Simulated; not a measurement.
# The vacancy V_O in Ga2O3 (R-3c) at charge 0, part 2 of 2

One charge state (0) of a vacancy in Ga2O3 (R-3c), run in a cell of 80 host atoms with 1 O taken out.

Plane-wave PAW DFT, PBEsol; relaxation and single points of a defect supercell.

So far: The starting structure; Geometry, PBEsol.

**3. Single point on the relaxed structure**

Level of this step: plane-wave PAW DFT, PBEsol; single point of a neutral defect supercell on the structure relaxed with PBEsol; PAW set soft_1.

Defect states can disperse in a cell of this size, so the energy is taken again at a 2×2×2 shifted mesh, on the relaxed structure. This run also reports how far each state near the gap is spread.

The sampling is now a 2×2×2 shifted mesh.

q0.point/input.yaml reads:

```yaml
crystal:
  checkpoint: "../q0.relax.run"
  host: checkpoint
basis:
  ecutwfc: 420
  xc_grid: 2
hamiltonian:
  xc: pbesol
  pseudopotentials: { kind: paw, paw: { folder: soft_1 }, xc_functional: pbe }
kpoints:
  mp_grid: { grid: [2, 2, 2], shift: [0.5, 0.5, 0.5] }
scf:
  occupations: { method: fermi_dirac, width: 0.01 }
  max_iter: 80
output:
  forces: true
  eigenvalues: true
  charged_corrections:
    epsilon: [4.48, 4.48, 4.34]
    static_epsilon: [13.08, 13.08, 18.82]
    defect_position: [0.625, 0.276392, 0.473608]
  eigenstates: { localisation: true }
  populations: true
  band_densities: [{ bands: [v1, v1] }, { bands: [c1, c1] }]
  write_density: true
  write_potential: true
  volumetric_format: npy
  elf: true
checkpoint:
  read: "../q0.relax.run"
  write: "../q0.point.run"
  compress: false
  write_wavefunctions: false
  write_every: 100000
```

Run with:

```
dft run input.yaml --threads 4 --pin off --max-ram 15073MiB --backend cpu --events-out ev --progress --plain --runs-dir out
```

Numbers of over 12 decimals in the logs are rounded to 6 here.

The program printed:

```text
[...]
crystal.checkpoint: the structure is that of <dir>, a `relax` run, at its step 7: its result, under pbesol at a charge of 0 e; 79 atoms read, 0 with a starting moment; crystal.structure_sha256 for this input is
[...]
Crystal: 79 atoms, lattice volume = 776.784 Å³
Basis set: ecut = 420 eV, 15215 PW (Γ), exchange–correlation on 144×144×144 points (8 copies of the dense FFT grid, shifted against one another)
Bands: 428, of which v1, the nominal top of the filled ones, is band 349 counted from 1 (348 counted from 0)
Symmetry: 1 space group operations
[...]
k-points: 4 of 8 (time reversal used)
[...]
Stability of the state it starts from, as read at its close in the unpolarized treatment: not read negative (Ritz values of 1 − χ₀K, real part plus size of imaginary part, from 0.97 to 1.5, by its mixing steps under no symmetry)
[...]
iter 1 solved again at ethr=4.88e-6 eV; its pass at ethr=3.10e-3 eV (dr2=3.41e-2 eV) is discarded
[...]
SCF iter   8: F=-146171.226419 eV  HF=-146171.226419 eV  |F-HF|=9.02e-10  |Δ(HF+E_count)|=   1.63e-9  Δρ=1.49e-6  dr2=1.57e-8  ethr=1.43e-11  ⟨swp⟩=7.8  Hψ=9249  notcnv=0
SCF 1 converged in 8 iterations: F = -146171.226419 eV  dr2 = 1.57e-8
[...]
SCF converged after 8 iterations
Free energy (F): -146171.226419 eV
[...]
Internal energy: -146171.226419 eV  (E = F + TS)
E sigma→0 (E₀):  -146171.226419 eV
Fermi energy:    11.434336 eV
[...]
--- Forces (eV/Å), atoms counted from 1 ---
  atom   1  Ga     0.31370270     0.03607523     0.20154362
  atom   2  Ga     0.01557489     0.00712675     0.04520845
  [... 12 atoms left out ...]
  atom  15  O     -0.03928816    -0.04031201    -0.08779387
  [... 3 atoms left out ...]
  atom  19  O      0.01382404    -0.08623935    -0.00833372
  [... 22 atoms left out ...]
  atom  42  Ga    -0.18877171    -0.25354744    -0.20159575
  [... 3 atoms left out ...]
  atom  46  O      0.05717365     0.00406638    -0.05150928
  [... 5 atoms left out ...]
  atom  52  Ga    -0.06681453     0.09482064     0.09431656
  atom  53  Ga    -0.04832806     0.10500397    -0.09402603
  atom  54  O      0.05409434     0.01410331     0.08775739
  [... 1 atom left out ...]
  atom  56  O     -0.03208057    -0.04721990     0.05157173
  [... 22 atoms left out ...]
  atom  79  O      0.06814262    -0.05537133     0.00825586
  max |Σ_I F_I| component: 1.41e-5 eV/Å
--- Band table (eV) ---
[...]
[... further k-points left out ...]
--- Löwdin populations: 79 sites ---
  site symbol       q [e]
     0     Ga     12.2502
     1     Ga     11.9841
  [... 12 atoms left out ...]
    14      O      6.6384
  [... 3 atoms left out ...]
    18      O      6.6387
  [... 22 atoms left out ...]
    41     Ga     12.2498
  [... 3 atoms left out ...]
    45      O      6.6453
  [... 5 atoms left out ...]
    51     Ga     12.0264
    52     Ga     12.0264
    53      O      6.6384
  [... 1 atom left out ...]
    55      O      6.6453
  [... 22 atoms left out ...]
    78      O      6.6387
  spilling = 0.002467 (of n_electrons = 698.000000)
--- Band densities, each state counted as filled ---
  window                                       electrons  max residual (eV)  cut levels
  bands: [v1, v1]                               2.000000             3.1e-9           0
  bands: [c1, c1]                               2.000000             2.7e-4           0
```

It took 2.9 min on 4 threads of Arm Neoverse V1, shared host; peak memory 5.8 GiB.

Under PBEsol at a 2×2×2 shifted mesh the largest force component on this structure is 0.31 eV/Å, so it isn't at rest in these settings.

States next to the filling edge at the first k-point, on the run's own zero (eigenstates.tsv). The participation number counts the atoms that a state is spread over, of 79; bands count from 0.

| spin | band | energy (eV) | occupation | participation | largest share on | share |
| --- | --- | --- | --- | --- | --- | --- |
| both | 343 | 8.631 | 2.00 | 39.4 | O75 | 0.05 |
| both | 344 | 8.659 | 2.00 | 43.3 | O9 | 0.04 |
| both | 345 | 8.675 | 2.00 | 31.6 | O8 | 0.06 |
| both | 346 | 8.690 | 2.00 | 22.9 | O7 | 0.10 |
| both | 347 | 8.737 | 2.00 | 20.3 | O26 | 0.11 |
| both | 348 | 10.312 | 2.00 | 12.8 | Ga1 | 0.17 |
| both | 349 | 12.326 | 0.00 | 69.1 | Ga1 | 0.04 |
| both | 350 | 13.571 | 0.00 | 19.5 | Ga42 | 0.14 |
| both | 351 | 13.947 | 0.00 | 34.3 | Ga42 | 0.09 |
| both | 352 | 14.136 | 0.00 | 21.7 | Ga52 | 0.11 |
| both | 353 | 14.659 | 0.00 | 30.8 | Ga52 | 0.10 |

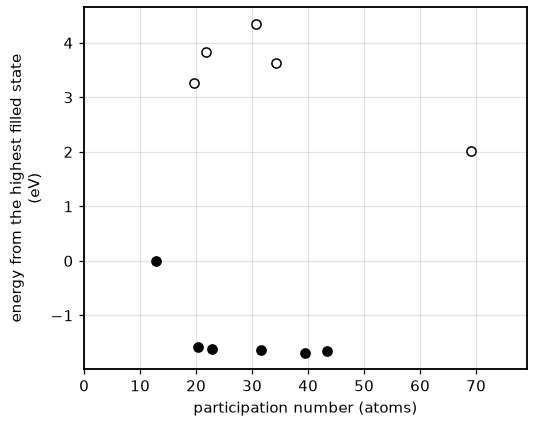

States next to the filling edge at the first k-point: energy against spread. Filled marks are occupied, open marks empty.

Under PBEsol at the first k-point of a 2×2×2 shifted mesh, the highest filled state is spread over 13 of 79 atoms, and the lowest empty one, 2.01 eV above it, is spread over 69 of 79 atoms.

Löwdin populations of the atoms near the centre, and their excess over far atoms of the same element, which can also hold differences between inequivalent host sites (the log counts sites from 0):

| atom | distance from the centre (Å) | electrons | excess |
| --- | --- | --- | --- |
| Ga42 | 1.71 | 12.250 | 0.269 |
| Ga1 | 1.72 | 12.250 | 0.269 |
| Ga52 | 2.17 | 12.026 | 0.045 |
| Ga53 | 2.17 | 12.026 | 0.045 |
| O79 | 2.56 | 6.639 | -0.005 |
| O19 | 2.57 | 6.639 | -0.005 |
| O15 | 2.69 | 6.638 | -0.006 |
| O54 | 2.69 | 6.638 | -0.006 |

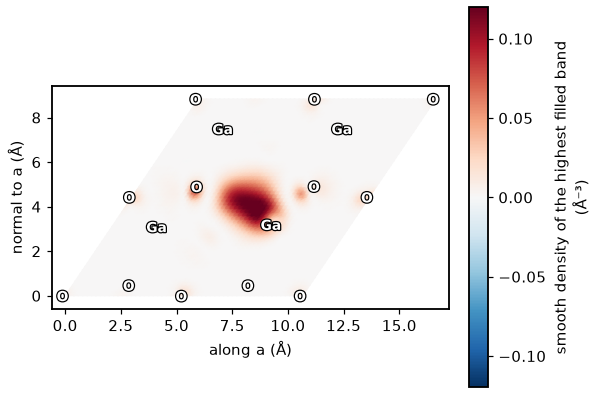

Smooth density of the highest filled band in the ac plane at fractional y = 0.276, through the centre, with atoms of Ga and O within 0.45 Å of it.

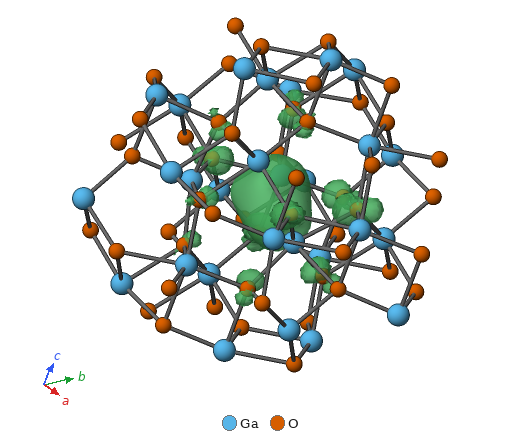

Surfaces of smooth density of the highest filled band = ±0.042 Å⁻³, which hold about 50 % of the integral of its size. The two colours are the two signs. Atoms within 5.5 Å of the centre are drawn.

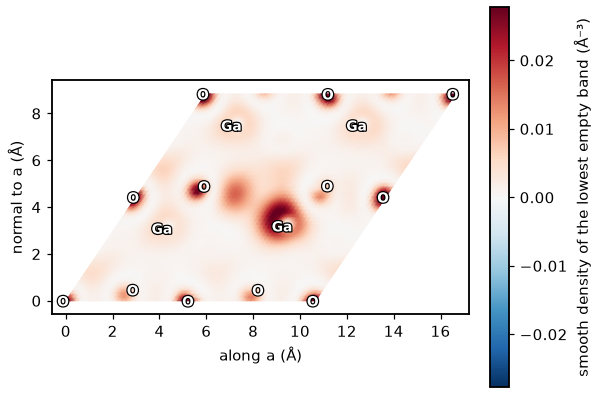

Smooth density of the lowest empty band in the ac plane at fractional y = 0.276, through the centre, with atoms of Ga and O within 0.45 Å of it.

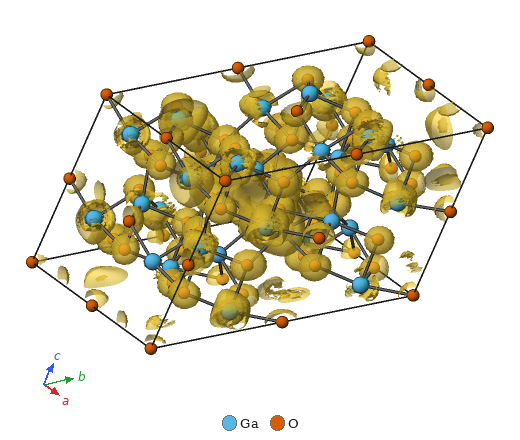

Surfaces of smooth density of the lowest empty band = ±0.0052 Å⁻³, which hold about 50 % of the integral of its size. The two colours are the two signs. Bonds to atoms that aren't drawn are left out.

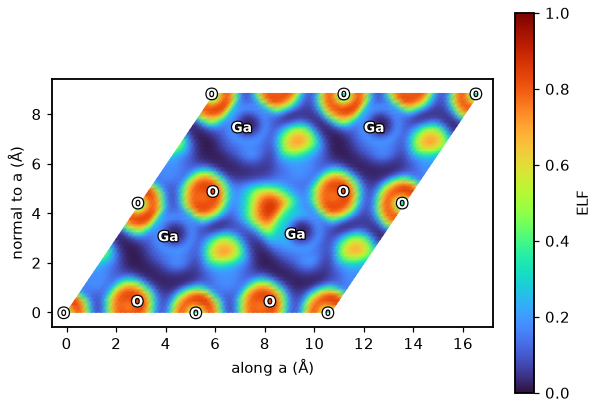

ELF in the ac plane at fractional y = 0.276, through the centre, with atoms of Ga and O within 0.45 Å of it. It is the smooth field of the valence electrons, not physical close to the nuclei.

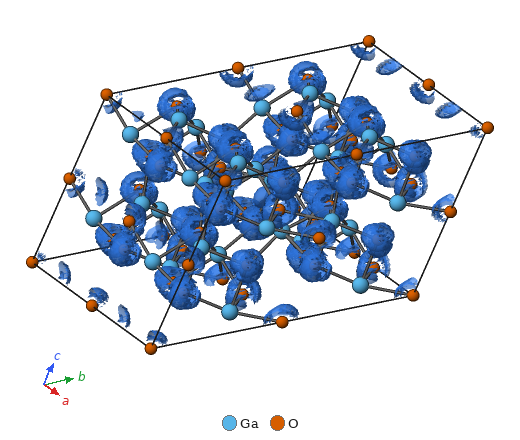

Surface of ELF = 0.79. Bonds to atoms that aren't drawn are left out.

From the caveats of place-levels on the PBEsol run of this state at a 2×2×2 shifted mesh, each cut to its opening words:

- charge 0: its displacements don't fall off away from the defect: farther atoms stand 0.011 Å off the host's places

**4. Results**

| Quantity | Value |
| --- | --- |
| charge | 0 |
| total moment | none, the run has no spin polarisation |
| energy gained in the first finished relaxation of this state as set up | 1.71 eV, from the randomly displaced start |
| largest displacement from the ideal sites | 0.23 Å |
| atoms nearest to the centre | Ga 1.71, Ga 1.72, Ga 2.17, Ga 2.17, O 2.56, O 2.57 Å |
| highest filled state at the first k-point | spread over 13 of 79 atoms |
| lowest empty state at the first k-point | 2.01 eV above it, spread over 69 of 79 atoms |

In words: At charge 0 the cell relaxes by 1.71 eV from its start (a figure that depends in part on that start) in its first finished relaxation; after the last one (PBEsol) atoms stand up to 0.23 Å from the ideal sites; at the first k-point the highest filled state is spread over 13 of 79 atoms and the lowest empty one lies 2.01 eV above it. place-levels (PBEsol) holds charge 0 at 0 μB, and puts (+1/0) at 2.03 eV (no change of the lowest state) and (0/−1) at 2.70 eV (with band filling) above the valence top, with a gap of 2.70 eV. The energy fell by 1.712 eV from the randomly displaced start; against the sites as typed, Ga1 ends farthest off, by 0.23 Å, once the mean shift is taken out. What this leaves open: PBEsol makes the gap too small and tends to spread out bound carriers; force components of up to 0.31 eV/Å remain in a run at the final settings.

[Logs are printed without paths, hosts, clocks, repeated set-up lines and the standing remarks that a program may print on its own settings, such as how far it seeks lower states.]

[Hosts, paths, dates, database ids (printed as entryN), source tags and the programs' standing remarks are cut or masked in the printed files.]

[A defect's name tells the site on which it was built; relaxed atoms can leave that site.]

[For some hosts the program warned that the k-mesh of the response run may be too coarse for force constants and the static dielectric constant; such warnings are not shown here.]
